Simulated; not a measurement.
# Run report: CrIr3, single-point calculation (part 1 of 3)

CrIr3 (4 atoms in the cell), computed with DFT, PBE, PAW with the program's default frozen-core files, scalar-relativistic.

The structure derives from a Materials Project entry. It belongs to a series of runs on one base structure; here: moments marked - in ++-- held at 60 degrees to the others, PAW files. Figures and captions count atoms from 1; the log counts them from 0 in places.

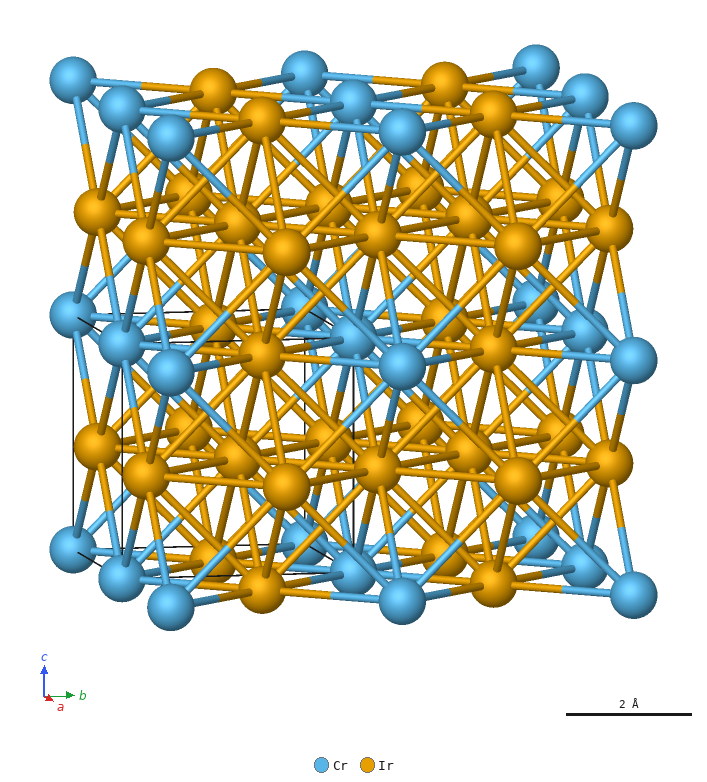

Figure 1. The structure as given in the input (ball-and-stick view of the cell of the calculation, repeated 2 × 2 × 2, seen slightly off an axis). Near neighbours in the crystal (not all of them lie inside the picture): Cr has 12 Ir at 2.70 Å; Ir has 4 Cr at 2.70 Å and 8 Ir at 2.70 Å.

### Input file
```yaml
crystal:
  lattice:
    - [3.8141374133, 0.0, 0.0]
    - [0.0, 3.8141374133, 0.0]
    - [0.0, 0.0, 3.8141374133]
  atoms:
    - { symbol: Cr, position: [0.0, 0.0, 0.0], spin: 1.7, spin_axis: [0.0, 0.0, 1.0] }
    - { symbol: Ir, position: [0.0, 0.5, 0.5], spin: 0.2, spin_axis: [0.0, 0.0, 1.0] }
    - { symbol: Ir, position: [0.5, 0.5, 0.0], spin: 0.2, spin_axis: [0.8660254, 0.0, 0.5] }
    - { symbol: Ir, position: [0.5, 0.0, 0.5], spin: 0.2, spin_axis: [0.8660254, 0.0, 0.5] }
magnetization:
  noncollinear: true
  spin_locking: { lock_directions: true }
kpoints:
  mp_grid: { grid: [9, 9, 9] }
scf:
  occupations: { method: fermi_dirac, width: 0.05 }
  max_iter: 150
  lower_state_search: "off"
hamiltonian:
  xc: pbe
  pseudopotentials: { kind: paw }
output:
  eigenvalues: false
  write_density: true
  write_potential: true
  elf: true
  volumetric_format: npy
```

Run as:
```bash
dft run input.yaml --threads 2 --pin off --max-ram 6144MiB --backend cpu --events-out ev --progress --plain --runs-dir out
```

### Log
```
settings of this run that can trade accuracy for cost: output.eigenvalues: false. Do not mix this run's numbers with those of runs without the same settings; the input reference describes each key
Engine: dft, aarch64-unknown-linux-gnu
Pseudopotentials: kind: paw
Pseudopotential: Cr, paw, valence charge 14, recommended cutoff 420 eV (normal), Cr.paw
Pseudopotential: Ir, paw, valence charge 17, recommended cutoff 420 eV (normal), Ir.paw
Functional definition: PBE
  parameter kappa = 0.804
  parameter beta = 0.06672455060314922
  exchange = pbe_x(kappa = kappa, mu = beta*pi^2/3)
  correlation = pbe_c(beta = beta)
Crystal: 4 atoms, lattice volume = 55.487 Å³
Basis set: ecut = 420 eV, 1045 PW (Γ)
Bands: 78, of which v1, the nominal top of the filled ones, is band 65 counted from 1 (64 counted from 0)
Symmetry: 16 space group operations + 16 with time reversal
Moments: of one size on atoms that these operations exchange, one fixing the others by the rotation that the starting moments gave each, and all in one plane where the starting moments lie in one or along one axis (crystal.symmetry.detect: false holds none)
k-points: 75 of 729
Non-local potential: Cr, projectors of the file, l = 0: 3, l = 1: 2, l = 2: 3, l = 3: 1
Non-local potential: Ir, projectors of the file, l = 0: 3, l = 1: 2, l = 2: 2, l = 3: 1
PAW form: soft (Blöchl's): semilocal exchange-correlation on the pseudo side does not see the compensation charge
PAW one-centre angular grid: Cr, 590 points (default); XC on 64 Gauss nodes
PAW one-centre angular grid: Ir, 590 points (default); XC on 64 Gauss nodes
Initial density: superposition of atomic densities (chi_scale 0.1, normalization cell, long waves kept (reshape's long-wave potential 0.00 eV rms))
Starting moments: Σ|m| = 2.3 μB on 4 of 4 sites
Initial wavefunctions: pseudopotential atomic-orbital guess
Functional: x = pbe(κ = 0.804, μ = 0.2195149727645171), c = pbe(β = 0.06672455060314922)
```

Run time: the run behind this (4 atoms in its input) took 2.1 min on 2 threads of Arm Neoverse V1, with a peak memory of 0.74 GiB. The host was shared with other jobs. The program was a development build.
